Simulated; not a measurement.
**HfH₂ (singlet): wB97M-V, B2PLYP, RKS PBE0 over a scan of the scale of all distances, def2-SVP**

How well do these functionals follow the top wave-function level for HfH₂ (singlet) over a scan of the scale of all distances?

Program: an electronic-structure code, Gaussian basis. Level of theory: def2-SVP, all electrons in the functionals, frozen cores in the correlation of double hybrids and RPA. These are calculated values, not measurements.

To be run: wB97M-V, B2PLYP, RKS PBE0, at 0.892; 1.000; 1.133; 1.277; 1.491; 1.726; 1.985; 2.411.

16 further runs of the same task are left out: 8 for a known fault of the program, 6 that didn't finish, 2 set aside as unsound or not needed.

### Step 1. The system

The geometry derives from a PBE0/def2-TZVP stationary point (not a proven minimum). All distances are scaled together. No spin-orbit coupling is included. Elements past krypton take def2 core potentials.

3 atoms, charge 0, spin multiplicity 1.

Atoms are counted from 1 here; the program's logs count them from 0.

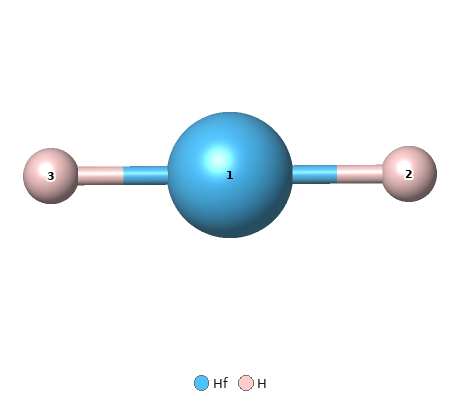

The geometry (hafnium blue, hydrogen pink); atoms are numbered from 1 in the order of the file.

No dispersion term is added; wB97M-V holds VV10 nonlocal correlation.

The geometry shown and the zero of energy belong to the point 1.000. The yardstick, FCI, and other wave-function levels (R restricted, U unrestricted, valence and pair active spaces) come from earlier runs.

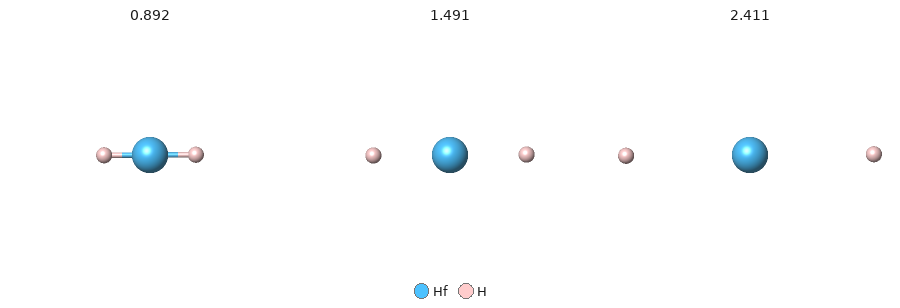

Three points of the scan; sticks are drawn by distance.

### Step 2. wB97M-V, 0.892

in.yaml reads:

```yaml
crystal:
  periodic: [false, false, false]
  atoms:
    - {symbol: Hf, position_ang: [0.000000, 0.000000, 0.000000]}
    - {symbol: H, position_ang: [0.000000, 0.000000, -1.705326]}
    - {symbol: H, position_ang: [0.000000, 0.000000, 1.705326]}
basis:
  gaussian: {orbitals: def2-SVP}
magnetization: {spin_polarized: true, initial_magnetization: 0}
hamiltonian: {xc: {name: wB97M-V}}
output: {forces: true, orbitals: {seedname: orbitals}}
```

Command:

```console
> dft run in.yaml --threads 1 --pin off --events-out ev --progress --plain --max-ram 2393MiB
```

The log of the run, shortened:

```text
Functional definition: wB97M-V
  name "wB97M-V"
  cite "Mardirossian & Head-Gordon, J. Chem. Phys. 144, 214110 (2016) doi:10.1063/1.4952647"
  cite "Becke, J. Chem. Phys. 107, 8554 (1997) doi:10.1063/1.475007"
  cite "Vydrov & Van Voorhis, J. Chem. Phys. 133, 244103 (2010) doi:10.1063/1.3521275"
  # Of w^i u^j: cxij and so on, Table III.
[...]
  gx(w, u) = 1 - cx + cx01*u + cx10*w
  gss(w, u) = css00 + css04*u^4 + css10*w + css20*w^2 + css43*w^4*u^3
  gos(w, u) = cos00 + cos10*w + (cos20 + cos21*u)*w^2 + (cos60 + cos61*u)*w^6
[...]
      + integral(e_c_pw_mod_opposite_spin*gos(b97_w_opposite, b97_u_opposite)) + vv10(b, c)
430 factors; integrals over basis functions are off by at most 8.5e-4 eV
126 factors; integrals over basis functions are off by at most 1.8e-4 eV
[...]
mean field -1331.39084264 eV, -48.9277110179 hartree, gradient 2.0e-5 eV, S^2 0.245787; 6 other end points of the search recorded, 0 dependent functions left out
[...]
reference -1331.39088853 eV, -48.9277127042 hartree; 7, 7 occupied and 35, 35 virtual orbitals, 430 factors
Total energy: -1331.39088853 eV, -48.9277127042 hartree
Atom 0 at     0.000000     0.000000     0.000000 Å, force     0.000000     0.000000    -0.000000 eV/Å
Atom 1 at     0.000000     0.000000    -1.705326 Å, force    -0.000000     0.000000    -3.292809 eV/Å
Atom 2 at     0.000000     0.000000     1.705326 Å, force    -0.000000     0.000000     3.292809 eV/Å
Dipole moment:    -0.000000     0.000000    -0.000000 e Å
```

Run time: 7.5 s. Hardware: 1 thread of Intel Xeon 6975P-C, shared host; peak memory 0.26 GiB.

From the report: ⟨S²⟩ of the determinant 0.246 (pure singlet: 0.00).

### Step 3. wB97M-V, 1.000

in.yaml: that of step 2 with these lines changed.

```diff
@@ -4,4 +4,4 @@
     - {symbol: Hf, position_ang: [0.000000, 0.000000, 0.000000]}
-    - {symbol: H, position_ang: [0.000000, 0.000000, -1.705326]}
-    - {symbol: H, position_ang: [0.000000, 0.000000, 1.705326]}
+    - {symbol: H, position_ang: [0.000000, 0.000000, -1.911800]}
+    - {symbol: H, position_ang: [0.000000, 0.000000, 1.911800]}
 basis:
```

The command is unchanged.

The log of the run:

```text
Functional definition: wB97M-V
  name "wB97M-V"
  cite "Mardirossian & Head-Gordon, J. Chem. Phys. 144, 214110 (2016) doi:10.1063/1.4952647"
  cite "Becke, J. Chem. Phys. 107, 8554 (1997) doi:10.1063/1.475007"
  cite "Vydrov & Van Voorhis, J. Chem. Phys. 133, 244103 (2010) doi:10.1063/1.3521275"
  # Of w^i u^j: cxij and so on, Table III.
  parameter omega = 0.3/bohr
  parameter cx = 0.15
  parameter cx01 = 1.007
  parameter cx10 = 0.259
  parameter css00 = 0.443
  parameter css04 = -1.437
  parameter css10 = -4.535
  parameter css20 = -3.390
  parameter css43 = 4.278
  parameter cos00 = 1.000
  parameter cos10 = 1.358
  parameter cos20 = 2.924
  parameter cos21 = -8.812
  parameter cos60 = -1.390
  parameter cos61 = 9.142
  parameter b = 6.0
  parameter c = 0.01
  gx(w, u) = 1 - cx + cx01*u + cx10*w
  gss(w, u) = css00 + css04*u^4 + css10*w + css20*w^2 + css43*w^4*u^3
  gos(w, u) = cos00 + cos10*w + (cos20 + cos21*u)*w^2 + (cos60 + cos61*u)*w^6
  exchange = spin_sum(e_x_unif_sr(omega)*gx(b97_w, b97_u_x)) + cx*exact_x_sr(omega) + exact_x_lr(omega)
  correlation = spin_sum(e_c_pw_mod_same_spin*gss(b97_w, b97_u_same))
      + integral(e_c_pw_mod_opposite_spin*gos(b97_w_opposite, b97_u_opposite)) + vv10(b, c)
430 factors; integrals over basis functions are off by at most 1.2e-3 eV
126 factors; integrals over basis functions are off by at most 2.2e-4 eV
mean field evaluation 1: about -1330.8229 eV, gradient 1.1e1 eV
mean field evaluation 2: about -1331.8658 eV, gradient 4.0e0 eV
mean field evaluation 4: about -1331.9620 eV, gradient 2.1e-1 eV
mean field evaluation 8: about -1331.9596 eV, gradient 3.6e-3 eV
mean field evaluation 16: about -1331.9927 eV, gradient 3.9e-1 eV
mean field evaluation 32: about -1330.2239 eV, gradient 6.5e0 eV
mean field -1332.01626022 eV, -48.9506946900 hartree, gradient 1.4e-5 eV, S^2 0.428239; 6 other end points of the search recorded, 0 dependent functions left out
the calculation of the forces begins
reference -1332.01630795 eV, -48.9506964439 hartree; 7, 7 occupied and 35, 35 virtual orbitals, 430 factors
Total energy: -1332.01630795 eV, -48.9506964439 hartree
Atom 0 at     0.000000     0.000000     0.000000 Å, force     0.000000     0.000000    -0.000000 eV/Å
Atom 1 at     0.000000     0.000000    -1.911800 Å, force    -0.000000     0.000000    -0.101216 eV/Å
Atom 2 at     0.000000     0.000000     1.911800 Å, force    -0.000000    -0.000000     0.101216 eV/Å
Dipole moment:    -0.000000     0.000000     0.000000 e Å
```

Run time: 7 s. Hardware: 1 thread of Intel Xeon 6975P-C, shared host; peak memory 0.26 GiB.

From the report: ⟨S²⟩ of the determinant 0.428 (pure singlet: 0.00).

### Step 4. wB97M-V, 1.133

in.yaml: that of step 3 with these lines changed.

```diff
@@ -4,4 +4,4 @@
     - {symbol: Hf, position_ang: [0.000000, 0.000000, 0.000000]}
-    - {symbol: H, position_ang: [0.000000, 0.000000, -1.911800]}
-    - {symbol: H, position_ang: [0.000000, 0.000000, 1.911800]}
+    - {symbol: H, position_ang: [0.000000, 0.000000, -2.166069]}
+    - {symbol: H, position_ang: [0.000000, 0.000000, 2.166069]}
 basis:
```

Same command.

The log of the run:

```text
Functional definition: wB97M-V
  name "wB97M-V"
  cite "Mardirossian & Head-Gordon, J. Chem. Phys. 144, 214110 (2016) doi:10.1063/1.4952647"
  cite "Becke, J. Chem. Phys. 107, 8554 (1997) doi:10.1063/1.475007"
  cite "Vydrov & Van Voorhis, J. Chem. Phys. 133, 244103 (2010) doi:10.1063/1.3521275"
  # Of w^i u^j: cxij and so on, Table III.
  parameter omega = 0.3/bohr
  parameter cx = 0.15
  parameter cx01 = 1.007
  parameter cx10 = 0.259
  parameter css00 = 0.443
  parameter css04 = -1.437
  parameter css10 = -4.535
  parameter css20 = -3.390
  parameter css43 = 4.278
  parameter cos00 = 1.000
  parameter cos10 = 1.358
  parameter cos20 = 2.924
  parameter cos21 = -8.812
  parameter cos60 = -1.390
  parameter cos61 = 9.142
  parameter b = 6.0
  parameter c = 0.01
  gx(w, u) = 1 - cx + cx01*u + cx10*w
  gss(w, u) = css00 + css04*u^4 + css10*w + css20*w^2 + css43*w^4*u^3
  gos(w, u) = cos00 + cos10*w + (cos20 + cos21*u)*w^2 + (cos60 + cos61*u)*w^6
  exchange = spin_sum(e_x_unif_sr(omega)*gx(b97_w, b97_u_x)) + cx*exact_x_sr(omega) + exact_x_lr(omega)
  correlation = spin_sum(e_c_pw_mod_same_spin*gss(b97_w, b97_u_same))
      + integral(e_c_pw_mod_opposite_spin*gos(b97_w_opposite, b97_u_opposite)) + vv10(b, c)
430 factors; integrals over basis functions are off by at most 1.5e-3 eV
126 factors; integrals over basis functions are off by at most 2.3e-4 eV
mean field evaluation 1: about -1329.5718 eV, gradient 1.3e1 eV
mean field evaluation 2: about -1331.1822 eV, gradient 5.9e0 eV
mean field evaluation 4: about -1331.4337 eV, gradient 3.2e-1 eV
mean field evaluation 8: about -1331.4334 eV, gradient 7.8e-3 eV
mean field evaluation 16: about -1331.4836 eV, gradient 4.2e-1 eV
mean field evaluation 32: about -1331.5478 eV, gradient 6.9e-6 eV
mean field -1331.54780179 eV, -48.9334791604 hartree, gradient 6.6e-6 eV, S^2 0.579630; 8 other end points of the search recorded, 0 dependent functions left out
the calculation of the forces begins
reference -1331.54785073 eV, -48.9334809587 hartree; 7, 7 occupied and 35, 35 virtual orbitals, 430 factors
Total energy: -1331.54785073 eV, -48.9334809587 hartree
Atom 0 at     0.000000     0.000000     0.000000 Å, force     0.000000    -0.000000     0.000000 eV/Å
Atom 1 at     0.000000     0.000000    -2.166069 Å, force     0.000000    -0.000000     1.667408 eV/Å
Atom 2 at     0.000000     0.000000     2.166069 Å, force     0.000000     0.000000    -1.667408 eV/Å
Dipole moment:     0.000000    -0.000000     0.000000 e Å
```

Wall time 8 s (1 thread of Intel Xeon 6975P-C, shared host); peak memory 0.26 GiB.

From the report: ⟨S²⟩ of the determinant 0.580 (pure singlet: 0.00). The determinant is far from a pure spin state, so its energy mixes those of several spin states (harmless only where they are near-degenerate, as at dissociation).

From 1.000: +10.8 kcal/mol.

### Step 5. wB97M-V, 1.277

in.yaml: that of step 4 with these lines changed.

```diff
@@ -4,4 +4,4 @@
     - {symbol: Hf, position_ang: [0.000000, 0.000000, 0.000000]}
-    - {symbol: H, position_ang: [0.000000, 0.000000, -2.166069]}
-    - {symbol: H, position_ang: [0.000000, 0.000000, 2.166069]}
+    - {symbol: H, position_ang: [0.000000, 0.000000, -2.441369]}
+    - {symbol: H, position_ang: [0.000000, 0.000000, 2.441369]}
 basis:
```

Same command.

The log of the run:

```text
Functional definition: wB97M-V
  name "wB97M-V"
  cite "Mardirossian & Head-Gordon, J. Chem. Phys. 144, 214110 (2016) doi:10.1063/1.4952647"
  cite "Becke, J. Chem. Phys. 107, 8554 (1997) doi:10.1063/1.475007"
  cite "Vydrov & Van Voorhis, J. Chem. Phys. 133, 244103 (2010) doi:10.1063/1.3521275"
  # Of w^i u^j: cxij and so on, Table III.
  parameter omega = 0.3/bohr
  parameter cx = 0.15
  parameter cx01 = 1.007
  parameter cx10 = 0.259
  parameter css00 = 0.443
  parameter css04 = -1.437
  parameter css10 = -4.535
  parameter css20 = -3.390
  parameter css43 = 4.278
  parameter cos00 = 1.000
  parameter cos10 = 1.358
  parameter cos20 = 2.924
  parameter cos21 = -8.812
  parameter cos60 = -1.390
  parameter cos61 = 9.142
  parameter b = 6.0
  parameter c = 0.01
  gx(w, u) = 1 - cx + cx01*u + cx10*w
  gss(w, u) = css00 + css04*u^4 + css10*w + css20*w^2 + css43*w^4*u^3
  gos(w, u) = cos00 + cos10*w + (cos20 + cos21*u)*w^2 + (cos60 + cos61*u)*w^6
  exchange = spin_sum(e_x_unif_sr(omega)*gx(b97_w, b97_u_x)) + cx*exact_x_sr(omega) + exact_x_lr(omega)
  correlation = spin_sum(e_c_pw_mod_same_spin*gss(b97_w, b97_u_same))
      + integral(e_c_pw_mod_opposite_spin*gos(b97_w_opposite, b97_u_opposite)) + vv10(b, c)
426 factors; integrals over basis functions are off by at most 1.4e-3 eV
126 factors; integrals over basis functions are off by at most 2.3e-4 eV
mean field evaluation 1: about -1327.0977 eV, gradient 1.5e1 eV
mean field evaluation 2: about -1329.5585 eV, gradient 9.0e0 eV
mean field evaluation 4: about -1330.2389 eV, gradient 5.5e-1 eV
mean field evaluation 8: about -1330.2449 eV, gradient 8.8e-2 eV
mean field evaluation 16: about -1330.2452 eV, gradient 8.4e-5 eV
mean field evaluation 32: about -1330.4168 eV, gradient 5.0e-5 eV
mean field evaluation 64: about -1329.7513 eV, gradient 2.4e0 eV
mean field -1330.41677405 eV, -48.8919146574 hartree, gradient 1.3e-5 eV, S^2 0.684305; 8 other end points of the search recorded, 0 dependent functions left out
the calculation of the forces begins
reference -1330.41682377 eV, -48.8919164847 hartree; 7, 7 occupied and 35, 35 virtual orbitals, 426 factors
Total energy: -1330.41682377 eV, -48.8919164847 hartree
Atom 0 at     0.000000     0.000000     0.000000 Å, force    -0.000000     0.000000     0.000000 eV/Å
Atom 1 at     0.000000     0.000000    -2.441369 Å, force     0.000000     0.000000     2.297412 eV/Å
Atom 2 at     0.000000     0.000000     2.441369 Å, force     0.000000    -0.000000    -2.297412 eV/Å
Dipole moment:     0.000000    -0.000000    -0.000000 e Å
```

Wall time 10 s (1 thread of Intel Xeon 6975P-C, shared host); peak memory 0.26 GiB.

From the report: ⟨S²⟩ of the determinant 0.684 (pure singlet: 0.00). The determinant is far from a pure spin state, so its energy mixes those of several spin states (harmless only where they are near-degenerate, as at dissociation).

From 1.000: +36.9 kcal/mol.

### Step 6. wB97M-V, 1.491

in.yaml: that of step 5 with these lines changed.

```diff
@@ -4,4 +4,4 @@
     - {symbol: Hf, position_ang: [0.000000, 0.000000, 0.000000]}
-    - {symbol: H, position_ang: [0.000000, 0.000000, -2.441369]}
-    - {symbol: H, position_ang: [0.000000, 0.000000, 2.441369]}
+    - {symbol: H, position_ang: [0.000000, 0.000000, -2.850494]}
+    - {symbol: H, position_ang: [0.000000, 0.000000, 2.850494]}
 basis:
```

The command is unchanged.

The log of the run:

```text
Functional definition: wB97M-V
  name "wB97M-V"
  cite "Mardirossian & Head-Gordon, J. Chem. Phys. 144, 214110 (2016) doi:10.1063/1.4952647"
  cite "Becke, J. Chem. Phys. 107, 8554 (1997) doi:10.1063/1.475007"
  cite "Vydrov & Van Voorhis, J. Chem. Phys. 133, 244103 (2010) doi:10.1063/1.3521275"
  # Of w^i u^j: cxij and so on, Table III.
  parameter omega = 0.3/bohr
  parameter cx = 0.15
  parameter cx01 = 1.007
  parameter cx10 = 0.259
  parameter css00 = 0.443
  parameter css04 = -1.437
  parameter css10 = -4.535
  parameter css20 = -3.390
  parameter css43 = 4.278
  parameter cos00 = 1.000
  parameter cos10 = 1.358
  parameter cos20 = 2.924
  parameter cos21 = -8.812
  parameter cos60 = -1.390
  parameter cos61 = 9.142
  parameter b = 6.0
  parameter c = 0.01
  gx(w, u) = 1 - cx + cx01*u + cx10*w
  gss(w, u) = css00 + css04*u^4 + css10*w + css20*w^2 + css43*w^4*u^3
  gos(w, u) = cos00 + cos10*w + (cos20 + cos21*u)*w^2 + (cos60 + cos61*u)*w^6
  exchange = spin_sum(e_x_unif_sr(omega)*gx(b97_w, b97_u_x)) + cx*exact_x_sr(omega) + exact_x_lr(omega)
  correlation = spin_sum(e_c_pw_mod_same_spin*gss(b97_w, b97_u_same))
      + integral(e_c_pw_mod_opposite_spin*gos(b97_w_opposite, b97_u_opposite)) + vv10(b, c)
426 factors; integrals over basis functions are off by at most 6.2e-4 eV
126 factors; integrals over basis functions are off by at most 2.3e-4 eV
mean field evaluation 1: about -1322.6986 eV, gradient 1.7e1 eV
mean field evaluation 2: about -1302.7085 eV, gradient 3.9e1 eV
mean field evaluation 4: about -1328.0788 eV, gradient 2.7e0 eV
mean field evaluation 8: about -1328.2688 eV, gradient 3.8e-1 eV
mean field evaluation 16: about -1328.2711 eV, gradient 6.6e-5 eV
mean field evaluation 32: about -1328.5082 eV, gradient 2.0e-5 eV
mean field evaluation 64: about -1327.8369 eV, gradient 3.0e0 eV
mean field -1328.50815619 eV, -48.8217742448 hartree, gradient 2.1e-5 eV, S^2 0.776988; 8 other end points of the search recorded, 0 dependent functions left out
the calculation of the forces begins
reference -1328.50820753 eV, -48.8217761314 hartree; 7, 7 occupied and 35, 35 virtual orbitals, 426 factors
Total energy: -1328.50820753 eV, -48.8217761314 hartree
Atom 0 at     0.000000     0.000000     0.000000 Å, force    -0.000000    -0.000000     0.000000 eV/Å
Atom 1 at     0.000000     0.000000    -2.850494 Å, force     0.000000     0.000000     2.257217 eV/Å
Atom 2 at     0.000000     0.000000     2.850494 Å, force     0.000000     0.000000    -2.257217 eV/Å
Dipole moment:     0.000000     0.000000     0.000000 e Å
```

Run time: 9.5 s. Hardware: 1 thread of Intel Xeon 6975P-C, shared host; peak memory 0.26 GiB.

From the report: ⟨S²⟩ of the determinant 0.777 (pure singlet: 0.00). The determinant is far from a pure spin state, so its energy mixes those of several spin states (harmless only where they are near-degenerate, as at dissociation).

From 1.000: +80.9 kcal/mol.

### Step 7. wB97M-V, 1.726

in.yaml: that of step 6 with these lines changed.

```diff
@@ -4,4 +4,4 @@
     - {symbol: Hf, position_ang: [0.000000, 0.000000, 0.000000]}
-    - {symbol: H, position_ang: [0.000000, 0.000000, -2.850494]}
-    - {symbol: H, position_ang: [0.000000, 0.000000, 2.850494]}
+    - {symbol: H, position_ang: [0.000000, 0.000000, -3.299767]}
+    - {symbol: H, position_ang: [0.000000, 0.000000, 3.299767]}
 basis:
```

The command is unchanged.

The log of the run:

```text
Functional definition: wB97M-V
  name "wB97M-V"
  cite "Mardirossian & Head-Gordon, J. Chem. Phys. 144, 214110 (2016) doi:10.1063/1.4952647"
  cite "Becke, J. Chem. Phys. 107, 8554 (1997) doi:10.1063/1.475007"
  cite "Vydrov & Van Voorhis, J. Chem. Phys. 133, 244103 (2010) doi:10.1063/1.3521275"
  # Of w^i u^j: cxij and so on, Table III.
  parameter omega = 0.3/bohr
  parameter cx = 0.15
  parameter cx01 = 1.007
  parameter cx10 = 0.259
  parameter css00 = 0.443
  parameter css04 = -1.437
  parameter css10 = -4.535
  parameter css20 = -3.390
  parameter css43 = 4.278
  parameter cos00 = 1.000
  parameter cos10 = 1.358
  parameter cos20 = 2.924
  parameter cos21 = -8.812
  parameter cos60 = -1.390
  parameter cos61 = 9.142
  parameter b = 6.0
  parameter c = 0.01
  gx(w, u) = 1 - cx + cx01*u + cx10*w
  gss(w, u) = css00 + css04*u^4 + css10*w + css20*w^2 + css43*w^4*u^3
  gos(w, u) = cos00 + cos10*w + (cos20 + cos21*u)*w^2 + (cos60 + cos61*u)*w^6
  exchange = spin_sum(e_x_unif_sr(omega)*gx(b97_w, b97_u_x)) + cx*exact_x_sr(omega) + exact_x_lr(omega)
  correlation = spin_sum(e_c_pw_mod_same_spin*gss(b97_w, b97_u_same))
      + integral(e_c_pw_mod_opposite_spin*gos(b97_w_opposite, b97_u_opposite)) + vv10(b, c)
426 factors; integrals over basis functions are off by at most 3.3e-4 eV
126 factors; integrals over basis functions are off by at most 2.2e-4 eV
mean field evaluation 1: about -1318.5159 eV, gradient 1.9e1 eV
mean field evaluation 2: about -1289.6432 eV, gradient 4.4e1 eV
mean field evaluation 4: about -1326.0872 eV, gradient 2.7e0 eV
mean field evaluation 8: about -1326.3681 eV, gradient 4.1e-1 eV
mean field evaluation 16: about -1326.3704 eV, gradient 7.1e-5 eV
mean field evaluation 32: about -1327.0372 eV, gradient 9.3e-3 eV
mean field evaluation 64: about -1319.9443 eV, gradient 1.3e1 eV
mean field evaluation 96: about -1326.9994 eV, gradient 2.5e-2 eV
mean field evaluation 128: about -1327.0811 eV, gradient 7.1e-2 eV
mean field evaluation 160: about -1326.4757 eV, gradient 1.5e-1 eV
mean field evaluation 192: about -1326.6326 eV, gradient 3.3e-3 eV
mean field evaluation 224: about -1327.0288 eV, gradient 4.7e-1 eV
mean field evaluation 256: about -1326.4763 eV, gradient 1.1e-1 eV
mean field evaluation 288: about -1326.9193 eV, gradient 4.3e-1 eV
mean field evaluation 320: about -1326.8918 eV, gradient 2.2e0 eV
mean field -1327.08098748 eV, -48.7693267623 hartree, gradient 1.1e-8 eV, S^2 1.775195; 17 other end points of the search recorded, 0 dependent functions left out
the calculation of the forces begins
reference -1327.08103882 eV, -48.7693286486 hartree; 7, 7 occupied and 35, 35 virtual orbitals, 426 factors
Total energy: -1327.08103882 eV, -48.7693286486 hartree
Atom 0 at     0.000000     0.000000     0.000000 Å, force     0.000000    -0.000000    -0.000000 eV/Å
Atom 1 at     0.000000     0.000000    -3.299767 Å, force    -0.000000    -0.000000     0.327528 eV/Å
Atom 2 at     0.000000     0.000000     3.299767 Å, force    -0.000000     0.000000    -0.327528 eV/Å
Dipole moment:    -0.000000    -0.000000     0.000000 e Å
```

Run time: 55 s. Hardware: 1 thread of Intel Xeon 6975P-C, shared host; peak memory 0.26 GiB.

From the report: ⟨S²⟩ of the determinant 1.775 (pure singlet: 0.00). The determinant is far from a pure spin state, so its energy mixes those of several spin states (harmless only where they are near-degenerate, as at dissociation).

From 1.000: +113.8 kcal/mol.

[end of part 1 of 3]
